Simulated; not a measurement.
**Sn: altered inputs and their outcomes**

Aim, for Sn: alter the input in ways that users do by mistake, and trace each outcome to its cause.

Computed with an electronic-structure code (DFT PBEsol, scalar-relativistic, plane waves, PAW, unless a step's input says otherwise).

2 further runs of the same task are left out: 1 for a broken database entry, 1 set aside as unsound or not needed. Runs told in other sessions of the task aren't counted.

## Step 1: Starting point

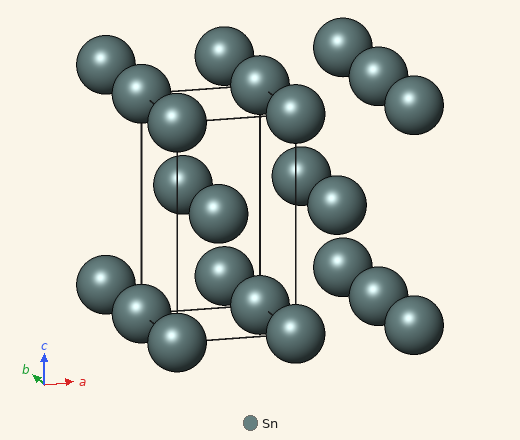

Start, viewed slightly off an axis; tin teal. 2×2×1 cells are drawn. Atoms on the faces are drawn again on the opposite ones. The cell drawn here is the conventional one.

As a file:

```xyz
1
Lattice="-1.5908 1.5908 2.9156 1.5908 -1.5908 2.9156 1.5908 1.5908 -2.9156" Properties=species:S:1:pos:R:3 pbc="T T T"
Sn    0.0000    0.0000    0.0000
```

The structure comes from the Crystallography Open Database; it is used as listed.

## Step 2: The base run, which the others are set against

Input file input.yaml:

```yaml
crystal:
  lattice:
    - [-1.59075, 1.59075, 2.91565]
    - [1.59075, -1.59075, 2.91565]
    - [1.59075, 1.59075, -2.91565]
  atoms:
    - { symbol: Sn, position: [0.0, 0.0, 0.0] }
basis:
  ecutwfc: 420
kpoints:
  mp_grid: { grid: [18, 18, 18] }
hamiltonian:
  xc: pbesol
scf:
  occupations: { method: gaussian, width: 0.1 }
output:
  forces: true
  stress: true
  eigenvalues: true
  populations: true
```

Its results, from an earlier run: -5949.6791 eV/atom at zero smearing, pressure -4.11 GPa, largest force 0.000 eV/Å, no gap on the mesh, in 6 SCF cycles and 23 s.

Besides its fault, a trial may differ from the base in small things (no populations, a cap on cycles, a coarser mesh, a wider smearing) that keep it short.

## Step 3: Trial 1: an altered input

Changes to input.yaml since step 2:

```diff
@@ -19,2 +19,3 @@
   eigenvalues: true
-  populations: true
+magnetization:
+  spin_orbit: true
```

Launch:

```console
> dft run input.yaml --threads 1 --pin off --max-ram 2560MiB --backend cpu --events-out ev --progress --plain --runs-dir out
```

Standard output:

```text
Error: inconsistent input (magnetization.spin_orbit, magnetization.noncollinear): true requires noncollinear: true — spin–orbit coupling acts on 2-spinor wavefunctions; set both flags
```

Run time: 0.06 s. Hardware: 1 thread of Intel Xeon at 2.50GHz (Skylake/Cascade Lake), shared host; peak memory 0.038 GiB.

What went wrong: The program refused the input before any cycle. The fault is spin-orbit coupling without non-collinear spin. The coupling acts on two-component spinors. The cure is the spin-orbit key removed, as no coupling was intended (to keep it, non-collinear spin must be switched on).

## Step 4: Trial 2: an altered input

Changes to input.yaml since step 2:

```diff
@@ -12,3 +12,3 @@
 hamiltonian:
-  xc: pbesol
+  xc: PW91x
 scf:
@@ -19,2 +19 @@
   eigenvalues: true
-  populations: true
```

Launch:

```console
> dft run input.yaml --threads 1 --pin off --max-ram 2560MiB --backend cpu --events-out ev --progress --plain --runs-dir out
```

Standard output:

```text
Error: YAML parse error: error: line 13 column 7: hamiltonian.xc: unknown variant `PW91x`, expected one of `lda`, `lda-pw`, `pw92`, `pbe`, `pbesol`, `rpbe`, `revpbe`, `blyp`, `pbe0`, `revpbe0`, `b3lyp`, `b3lyp5`, `hse06`, `wpbeh`, `hiss`, `lc_wpbe`, `cam_b3lyp`, `hf`, `r2scan`, `r2scanh`, `r2scan0`, `r2scan50`
  --> <input>:13:7
   |
11 |   mp_grid: { grid: [18, 18, 18] }
12 | hamiltonian:
13 |   xc: PW91x
   |       ^ hamiltonian.xc: unknown variant `PW91x`, expected one of `lda`, `lda-pw`, `pw92`, `pbe`, `pbesol`, `rpbe`, `revpbe`, `blyp`, `pbe0`, `revpbe0`, `b3lyp`, `b3lyp5`, `hse06`, `wpbeh`, `hiss`, `lc_wpbe`, `cam_b3lyp`, `hf`, `r2scan`, `r2scanh`, `r2scan0`, `r2scan50`
14 | scf:
15 |   occupations: { method: gaussian, width: 0.1 }
   |
```

Wall time 0.05 s (1 thread of Intel Xeon at 2.50GHz (Skylake/Cascade Lake), shared host); peak memory 0.026 GiB.

What went wrong: The program refused the input before any cycle. The fault is a functional's name that the program doesn't know. The name isn't in the program's list. The cure is a listed name.

## Step 5: Summary of results

```
quantity                                                       value
 trial 1     spin-orbit coupling without non-collinear spin: refused
 trial 2  a functional's name that the program doesn't know: refused
```

**Reading.** Of the 2 altered inputs in this session: 2 refused.
